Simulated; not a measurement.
# LiMgH (triplet): correlated methods under varied settings at scale of all distances = 0.868

Aim: run LiMgH (triplet) at one geometry under a spread of methods and options, and see what each costs and gives.

The runs use an electronic-structure code, Gaussian basis; the settings change from run to run.

28 further runs of the same task are left out: 16 for a known fault of the program, 10 that didn't finish, 2 set aside as unsound or not needed. Runs told in other sessions of the task aren't counted.

## Step 1: What is computed

The geometry derives from a PBE0/def2-TZVP stationary point (not a proven minimum). All distances are scaled together.

3 atoms, charge 0, spin multiplicity 3.

Atoms are counted from 1 here; the program's logs count them from 0.

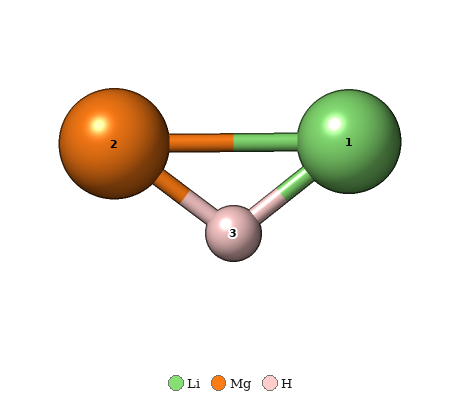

The geometry (lithium green, magnesium orange, hydrogen pink); atoms are numbered from 1 in the order of the file.

## Step 2: NEVPT4(SD)(8,5)/def2-mTZVP

The input, in.yaml:

```yaml
crystal:
  periodic: [false, false, false]
  atoms:
    - {symbol: Li, position_ang: [0.000000, -0.119174, 1.897132]}
    - {symbol: Mg, position_ang: [0.000000, -0.003039, -0.571629]}
    - {symbol: H, position_ang: [0.000000, 0.893959, 0.719729]}
basis:
  gaussian: {orbitals: def2-mTZVP}
magnetization: {spin_polarized: false, initial_magnetization: 2}
correlation: {method: fic_nevpt4_sd, electrons: valence, active_space: {window: {electrons: 8, orbitals: 5}}}
scf: {lower_state_search: off}
```

Command:

```sh
$ dft run in.yaml --threads 1 --pin off --events-out ev --progress --plain --max-ram 2393MiB
```

Output:

```text
Functional definition: HF
  name "HF"
  cite "Fock, Z. Phys. 61, 126 (1930) doi:10.1007/BF01340294"
  parent pbe
  exchange = exact_x
  correlation = 0
these checks for a lower state are left out or cut short: stability, starts, cluster_reference, orbital_swaps, neighbouring_geometries, increment
285 factors; integrals over basis functions are off by at most 3.0e-4 eV
mean field evaluation 1: about -5647.0202 eV, gradient 5.7e0 eV
mean field evaluation 2: about -5647.0329 eV, gradient 5.7e0 eV
mean field evaluation 4: about -5647.7739 eV, gradient 9.6e-1 eV
mean field evaluation 8: about -5647.8078 eV, gradient 4.0e-3 eV
mean field -5647.80782268 eV, -207.5531092618 hartree, gradient 2.8e-6 eV, S^2 2.000000; 0 other end points of the search recorded, 0 dependent functions left out
reference -5647.80782268 eV, -207.5531092618 hartree; 9, 7 occupied and 16, 18 virtual orbitals, 285 factors
state -5647.80792764 eV, -207.5531131191 hartree
state -5647.80792764 eV, -207.5531131191 hartree; corrected -5650.68434668 eV, -207.6588195691 hartree
WARN: 3 active orbitals are nearly empty or full. The corrections depend on them more than the energy does, and are more stable in an active space without them
Total energy: -5650.68434668 eV, -207.6588195691 hartree
Checks for a lower state left out: stability, starts, cluster_reference, orbital_swaps, neighbouring_geometries, increment
```

It took 0.42 s on 1 thread of Arm Neoverse V2, shared host.

From the report: 17 determinants; active occupations 2.00, 2.00, 2.00, 1.00, 1.00. The report marks this result as in doubt.

## Step 3: MRCISD+Q(relaxed)(4,5)/6-31G

The input, in.yaml:

```yaml
crystal:
  periodic: [false, false, false]
  atoms:
    - {symbol: Li, position_ang: [0.000000, -0.119174, 1.897132]}
    - {symbol: Mg, position_ang: [0.000000, -0.003039, -0.571629]}
    - {symbol: H, position_ang: [0.000000, 0.893959, 0.719729]}
basis:
  gaussian: {orbitals: 6-31G}
magnetization: {spin_polarized: false, initial_magnetization: 2}
correlation: {method: fic_mrcisd_q_relaxed, electrons: outside_noble_gas, active_space: {window: {electrons: 4, orbitals: 5}}}
scf: {lower_state_search: off}
```

Launched as before.

Output, shortened:

```text
Functional definition: HF
  name "HF"
  cite "Fock, Z. Phys. 61, 126 (1930) doi:10.1007/BF01340294"
  parent pbe
[...]
290 factors; integrals over basis functions are off by at most 9.4e-5 eV
[...]
mean field -5647.75217531 eV, -207.5510642588 hartree, gradient 2.3e-6 eV, S^2 2.000000; 0 other end points of the search recorded, 0 dependent functions left out
reference -5647.75217531 eV, -207.5510642588 hartree; 9, 7 occupied and 15, 17 virtual orbitals, 290 factors
state -5648.13528217 eV, -207.5651431762 hartree
contracted CI cycle   1: correlation -0.00000000 eV, -0.0000000000 hartree, residual 2.43e0 eV
contracted CI cycle   2: correlation -0.24575575 eV, -0.0090313572 hartree, residual 7.33e-1 eV
contracted CI cycle   3: correlation -0.26940435 eV, -0.0099004271 hartree, residual 3.06e-1 eV
[...]
contracted CI cycle   6: correlation -0.27530978 eV, -0.0101174478 hartree, residual 4.62e-2 eV
contracted CI cycle   7: correlation -0.27540588 eV, -0.0101209793 hartree, residual 2.62e-2 eV
contracted CI cycle   8: correlation -0.27543437 eV, -0.0101220265 hartree, residual 1.38e-2 eV
contracted CI cycle   9: correlation -0.27544251 eV, -0.0101223256 hartree, residual 7.22e-3 eV
contracted CI cycle  10: correlation -0.27544497 eV, -0.0101224159 hartree, residual 3.56e-3 eV
contracted CI cycle  11: correlation -0.27544568 eV, -0.0101224419 hartree, residual 2.01e-3 eV
contracted CI cycle  12: correlation -0.27544587 eV, -0.0101224491 hartree, residual 1.07e-3 eV
contracted CI cycle  13: correlation -0.27544593 eV, -0.0101224511 hartree, residual 5.72e-4 eV
state -5648.13528217 eV, -207.5651431762 hartree; corrected -5648.41626193 eV, -207.5754689917 hartree
Total energy: -5648.41626193 eV, -207.5754689917 hartree
Checks for a lower state left out: stability, starts, cluster_reference, orbital_swaps, neighbouring_geometries, increment
```

Wall time 0.42 s (1 thread of Arm Neoverse V2, shared host).

From the report: 52 determinants; active occupations 1.98, 1.00, 1.00, 0.02, 0.01.

## Step 4: CASSCF(4,3)/def2-SVP

The input, in.yaml:

```yaml
crystal:
  periodic: [false, false, false]
  atoms:
    - {symbol: Li, position_ang: [0.000000, -0.119174, 1.897132]}
    - {symbol: Mg, position_ang: [0.000000, -0.003039, -0.571629]}
    - {symbol: H, position_ang: [0.000000, 0.893959, 0.719729]}
basis:
  gaussian: {orbitals: def2-SVP}
magnetization: {spin_polarized: false, initial_magnetization: 2}
correlation: {active_space: {window: {electrons: 4, orbitals: 3}}}
accuracy: high
```

The command is unchanged.

Output:

```text
Functional definition: HF
  name "HF"
  cite "Fock, Z. Phys. 61, 126 (1930) doi:10.1007/BF01340294"
  parent pbe
  exchange = exact_x
  correlation = 0
645 factors; integrals over basis functions are off by at most 3.7e-9 eV
mean field evaluation 1: about -5645.1810 eV, gradient 5.5e0 eV
mean field evaluation 2: about -5645.1928 eV, gradient 5.6e0 eV
mean field evaluation 4: about -5646.2106 eV, gradient 1.2e0 eV
mean field evaluation 8: about -5646.3177 eV, gradient 1.6e-1 eV
mean field evaluation 16: about -5645.7814 eV, gradient 3.2e-1 eV
mean field evaluation 32: about -5646.3168 eV, gradient 2.3e-1 eV
mean field -5646.31884696 eV, -207.4983904135 hartree, gradient 9.2e-8 eV, S^2 2.000000; 9 other end points of the search recorded, 0 dependent functions left out
reference -5646.31884696 eV, -207.4983904135 hartree; 9, 7 occupied and 23, 25 virtual orbitals, 645 factors
state -5646.31884696 eV, -207.4983904135 hartree
Total energy: -5646.31884696 eV, -207.4983904135 hartree
```

Wall time 0.91 s (1 thread of Arm Neoverse V2, shared host).

From the report: 9 determinants; active occupations 2.00, 1.00, 1.00. With so small a space the active step adds no correlation: the energy is the mean field's.

## Step 5: HF (UHF)/def2-SVP

Edit in.yaml of step 4 so:

```diff
@@ -8,4 +8,4 @@
   gaussian: {orbitals: def2-SVP}
-magnetization: {spin_polarized: false, initial_magnetization: 2}
-correlation: {active_space: {window: {electrons: 4, orbitals: 3}}}
-accuracy: high
+magnetization: {spin_polarized: true, initial_magnetization: 2}
+hamiltonian: {xc: hf}
+output: {orbitals: {seedname: orbitals}}
```

The command is unchanged.

Output:

```text
Functional definition: HF
  name "HF"
  cite "Fock, Z. Phys. 61, 126 (1930) doi:10.1007/BF01340294"
  parent pbe
  exchange = exact_x
  correlation = 0
324 factors; integrals over basis functions are off by at most 7.5e-4 eV
mean field evaluation 1: about -5645.2724 eV, gradient 5.4e0 eV
mean field evaluation 2: about -5645.2849 eV, gradient 5.5e0 eV
mean field evaluation 4: about -5646.1520 eV, gradient 1.2e0 eV
mean field evaluation 8: about -5646.3176 eV, gradient 2.1e-1 eV
mean field evaluation 16: about -5646.0111 eV, gradient 1.6e0 eV
mean field evaluation 32: about -5646.0771 eV, gradient 9.3e-1 eV
mean field evaluation 64: about -5644.5720 eV, gradient 4.5e0 eV
mean field -5646.32583966 eV, -207.4986473903 hartree, gradient 1.9e-5 eV, S^2 2.000976; 4 other end points of the search recorded, 0 dependent functions left out
reference -5646.32583966 eV, -207.4986473903 hartree; 9, 7 occupied and 23, 25 virtual orbitals, 324 factors
Total energy: -5646.32583966 eV, -207.4986473903 hartree
```

It took 0.24 s on 1 thread of Arm Neoverse V2, shared host.

From the report: ⟨S²⟩ of the determinant 2.001 (pure triplet: 2.00).

## Step 6: CCSD(T) on ROHF/def2-SVP

The input, in.yaml:

```yaml
crystal:
  periodic: [false, false, false]
  atoms:
    - {symbol: Li, position_ang: [0.000000, -0.119174, 1.897132]}
    - {symbol: Mg, position_ang: [0.000000, -0.003039, -0.571629]}
    - {symbol: H, position_ang: [0.000000, 0.893959, 0.719729]}
basis:
  gaussian: {orbitals: def2-SVP, point_charges: [{charge: 0.50, position_ang: [2.742, 0.041, 0.058]}]}
magnetization: {spin_polarized: false, initial_magnetization: 2}
correlation: {method: ccsd_t, electrons: all}
accuracy: high
scf: {lower_state_search: full}
output: {forces: true}
```

The command is unchanged.

Output, shortened:

```text
Functional definition: HF
  name "HF"
  cite "Fock, Z. Phys. 61, 126 (1930) doi:10.1007/BF01340294"
  parent pbe
[...]
645 factors; integrals over basis functions are off by at most 3.7e-9 eV
[...]
mean field -5646.81647739 eV, -207.5166779943 hartree, gradient 1.8e-8 eV, S^2 2.000000; 8 other end points of the search recorded, 0 dependent functions left out
[...]
determinant -5646.81647739 eV, -207.5166779943 hartree, with singles and doubles -5648.16689842 eV, -207.5663050520 hartree
determinant -5646.36137968 eV, -207.4999534622 hartree, with singles and doubles -5647.70945890 eV, -207.5494944597 hartree
determinant -5643.38615914 eV, -207.3906161240 hartree, with singles and doubles -5644.85959684 eV, -207.4447639605 hartree
determinant -5646.81647739 eV, -207.5166779943 hartree, with singles and doubles -5648.18138572 eV, -207.5668374503 hartree
determinant -5646.36137968 eV, -207.4999534622 hartree, with singles and doubles -5647.72342789 eV, -207.5500078106 hartree
reference -5646.81647739 eV, -207.5166779943 hartree; 9, 7 occupied and 23, 25 virtual orbitals, 645 factors
second order -1.05074209 eV of doubles, -0.00655837 eV of singles
cycle   1  -1.36490853 eV  change   -2.0e-7 eV  update   3.3e-6
[...]
cycle  16  -1.36490928 eV  change  -4.4e-10 eV  update   1.1e-9
perturbative correction -0.02244117 eV, -0.0008246979 hartree
[...]
Total energy: -5648.20382784 eV, -207.5676621831 hartree
Atom 0 at     0.000000    -0.119174     1.897132 Å, force     0.045527    -0.246665     1.062257 eV/Å
Atom 1 at     0.000000    -0.003039    -0.571629 Å, force     0.551897    -1.053761    -2.310086 eV/Å
Atom 2 at     0.000000     0.893959     0.719729 Å, force    -0.078979     1.336518     1.363082 eV/Å
Dipole moment:    -0.760409    -0.080249     0.994920 e Å
```

It took 8.5 s on 1 thread of Arm Neoverse V2, shared host.

From the report: correlation -1.3874 eV; T1 0.011; largest double amplitude 0.04.

## Step 7: HF (ROHF)/def2-SVPD

The input, in.yaml:

```yaml
crystal:
  periodic: [false, false, false]
  atoms:
    - {symbol: Li, position_ang: [0.000000, -0.119174, 1.897132]}
    - {symbol: Mg, position_ang: [0.000000, -0.003039, -0.571629]}
    - {symbol: H, position_ang: [0.000000, 0.893959, 0.719729]}
basis:
  gaussian: {orbitals: def2-SVPD, point_charges: [{charge: 0.50, position_ang: [4.471, -0.409, -0.031]}]}
magnetization: {spin_polarized: false, initial_magnetization: 2}
hamiltonian: {xc: hf}
output: {orbitals: {seedname: orbitals}}
```

The command is unchanged.

Output:

```text
Functional definition: HF
  name "HF"
  cite "Fock, Z. Phys. 61, 126 (1930) doi:10.1007/BF01340294"
  parent pbe
  exchange = exact_x
  correlation = 0
401 factors; integrals over basis functions are off by at most 5.7e-4 eV
mean field evaluation 1: about -5645.2770 eV, gradient 5.6e0 eV
mean field evaluation 2: about -5645.2850 eV, gradient 5.6e0 eV
mean field evaluation 4: about -5646.3327 eV, gradient 1.2e0 eV
mean field evaluation 8: about -5646.4117 eV, gradient 3.2e-2 eV
mean field evaluation 16: about -5646.4118 eV, gradient 4.0e-6 eV
mean field evaluation 32: about -5646.3292 eV, gradient 4.0e-1 eV
mean field evaluation 64: about -5646.1592 eV, gradient 1.1e0 eV
mean field evaluation 96: about -5646.1939 eV, gradient 8.1e-2 eV
mean field evaluation 128: about -5646.4117 eV, gradient 4.0e-3 eV
mean field -5646.41175260 eV, -207.5018046329 hartree, gradient 4.0e-6 eV, S^2 2.000000; 4 other end points of the search recorded, 0 dependent functions left out
reference -5646.41175260 eV, -207.5018046329 hartree; 9, 7 occupied and 32, 34 virtual orbitals, 401 factors
Total energy: -5646.41175260 eV, -207.5018046329 hartree
```

It took 0.36 s on 1 thread of Arm Neoverse V2, shared host.

## Step 8: MP2 on ROHF/6-31++G**

The input, in.yaml:

```yaml
crystal:
  periodic: [false, false, false]
  atoms:
    - {symbol: Li, position_ang: [0.000000, -0.119174, 1.897132]}
    - {symbol: Mg, position_ang: [0.000000, -0.003039, -0.571629]}
    - {symbol: H, position_ang: [0.000000, 0.893959, 0.719729]}
basis:
  gaussian: {orbitals: "6-31++G**"}
magnetization: {spin_polarized: false, initial_magnetization: 2}
correlation: {method: mp2, electrons: outside_noble_gas}
output: {forces: true}
```

The command is unchanged.

Output, shortened:

```text
Functional definition: HF
  name "HF"
  cite "Fock, Z. Phys. 61, 126 (1930) doi:10.1007/BF01340294"
  parent pbe
[...]
414 factors; integrals over basis functions are off by at most 8.1e-4 eV
[...]
mean field -5648.02844865 eV, -207.5612171166 hartree, gradient 3.6e-6 eV, S^2 2.000000; 9 other end points of the search recorded, 0 dependent functions left out
[...]
6 core orbitals not correlated: weight in the atoms' cores, before any rotation towards them, 1.000 or more for the frozen orbitals, at most 0.000 for the correlated occupied ones
reference -5648.02844865 eV, -207.5612171166 hartree; 3, 1 occupied and 39, 41 virtual orbitals, 414 factors
second order -0.80271085 eV of doubles, -0.00464926 eV of singles
[...]
Total energy: -5648.83580875 eV, -207.5908870533 hartree
Atom 0 at     0.000000    -0.119174     1.897132 Å, force    -0.000000    -0.668382     1.610404 eV/Å
Atom 1 at     0.000000    -0.003039    -0.571629 Å, force     0.000000    -1.205722    -2.677394 eV/Å
Atom 2 at     0.000000     0.893959     0.719729 Å, force     0.000000     1.874103     1.066990 eV/Å
Dipole moment:     0.000000     0.283929     0.518997 e Å
```

Wall time 0.9 s (1 thread of Arm Neoverse V2, shared host).

## Step 9: CASSCF(2,8)/STO-3G

Edit in.yaml of step 8 so:

```diff
@@ -7,5 +7,4 @@
 basis:
-  gaussian: {orbitals: "6-31++G**"}
+  gaussian: {orbitals: STO-3G}
 magnetization: {spin_polarized: false, initial_magnetization: 2}
-correlation: {method: mp2, electrons: outside_noble_gas}
-output: {forces: true}
+correlation: {active_space: {window: {electrons: 2, orbitals: 8}}}
```

Launched as before.

Output:

```text
Functional definition: HF
  name "HF"
  cite "Fock, Z. Phys. 61, 126 (1930) doi:10.1007/BF01340294"
  parent pbe
  exchange = exact_x
  correlation = 0
154 factors; integrals over basis functions are off by at most 1.6e-3 eV
mean field evaluation 1: about -5576.1285 eV, gradient 1.0e1 eV
mean field evaluation 2: about -5576.2600 eV, gradient 1.0e1 eV
mean field evaluation 4: about -5577.2935 eV, gradient 1.5e0 eV
mean field evaluation 8: about -5577.3950 eV, gradient 2.5e-1 eV
mean field evaluation 16: about -5577.2951 eV, gradient 1.0e0 eV
mean field -5577.39785911 eV, -204.9655908264 hartree, gradient 2.2e-6 eV, S^2 2.000000; 2 other end points of the search recorded, 0 dependent functions left out
reference -5577.39785911 eV, -204.9655908264 hartree; 9, 7 occupied and 6, 8 virtual orbitals, 154 factors
state -5577.44376494 eV, -204.9672778345 hartree
Total energy: -5577.44376494 eV, -204.9672778345 hartree
```

It took 0.09 s on 1 thread of Arm Neoverse V2, shared host.

From the report: 64 determinants; active occupations 1.00, 1.00, 0.00, 0.00, 0.00, 0.00, 0.00, 0.00.

## Step 10: NEVPT4(SD)(2,3)/6-31G*

Edit in.yaml of step 9 so:

```diff
@@ -7,4 +7,4 @@
 basis:
-  gaussian: {orbitals: STO-3G}
+  gaussian: {orbitals: "6-31G*"}
 magnetization: {spin_polarized: false, initial_magnetization: 2}
-correlation: {active_space: {window: {electrons: 2, orbitals: 8}}}
+correlation: {method: fic_nevpt4_sd, electrons: outside_noble_gas, active_space: {window: {electrons: 2, orbitals: 3}, states: [{multiplicity: 3, weights: [1, 1, 1]}], root: 2}}
```

Same command.

Output, shortened:

```text
Functional definition: HF
  name "HF"
  cite "Fock, Z. Phys. 61, 126 (1930) doi:10.1007/BF01340294"
  parent pbe
[...]
581 factors; integrals over basis functions are off by at most 1.9e-7 eV
[...]
mean field -5647.97973022 eV, -207.5594267474 hartree, gradient 7.0e-6 eV, S^2 2.000000; 9 other end points of the search recorded, 0 dependent functions left out
reference -5647.97973022 eV, -207.5594267474 hartree; 9, 7 occupied and 27, 29 virtual orbitals, 581 factors
state -5647.92896103 eV, -207.5575610140 hartree
state -5647.34695136 eV, -207.5361725533 hartree
state -5645.21592857 eV, -207.4578589103 hartree
state -5647.92896103 eV, -207.5575610140 hartree; corrected -5648.83010518 eV, -207.5906774509 hartree
state -5647.34695136 eV, -207.5361725533 hartree; corrected -5648.32732010 eV, -207.5722004400 hartree
state -5645.21592857 eV, -207.4578589103 hartree; corrected -5646.49157691 eV, -207.5047381221 hartree
Total energy: -5646.49157691 eV, -207.5047381221 hartree
```

It took 0.81 s on 1 thread of Arm Neoverse V2, shared host.

From the report: 5 determinants; active occupations (of the averaged states) 0.67, 0.67, 0.67.

## Step 11: All runs side by side

 † marks a result that the program doubts.

```tsv
level	correlated	functions	energy (eV)	time
NEVPT4(SD)(8,5)/def2-mTZVP †	valence	25	-5650.6843	0.42 s
MRCISD+Q(relaxed)(4,5)/6-31G	outside noble gas	24	-5648.4163	0.42 s
CASSCF(4,3)/def2-SVP		32	-5646.3188	0.91 s
HF (UHF)/def2-SVP		32	-5646.3258	0.24 s
CCSD(T) on ROHF/def2-SVP (beside a point charge)	all	32	-5648.2038	8.5 s
HF (ROHF)/def2-SVPD (beside a point charge)		41	-5646.4118	0.36 s
MP2 on ROHF/6-31++G**	outside noble gas	48	-5648.8358	0.9 s
CASSCF(2,8)/STO-3G		15	-5577.4438	0.09 s
NEVPT4(SD)(2,3)/6-31G* (excited root 2 of an average)	outside noble gas	36	-5646.4916	0.81 s
```

## Step 12: What came out

```
quantity                                                    value
    runs                                                        9
quickest                               CASSCF(2,8)/STO-3G, 0.09 s
 slowest  CCSD(T) on ROHF/def2-SVP (beside a point charge), 8.5 s
```

**Reading.** Total energies in different bases, with other cores or another treatment of relativity can't be set against each other. CCSD(T) on ROHF/def2-SVP (beside a point charge) took 94 times as long as CASSCF(2,8)/STO-3G; the jobs differ in more than the method.
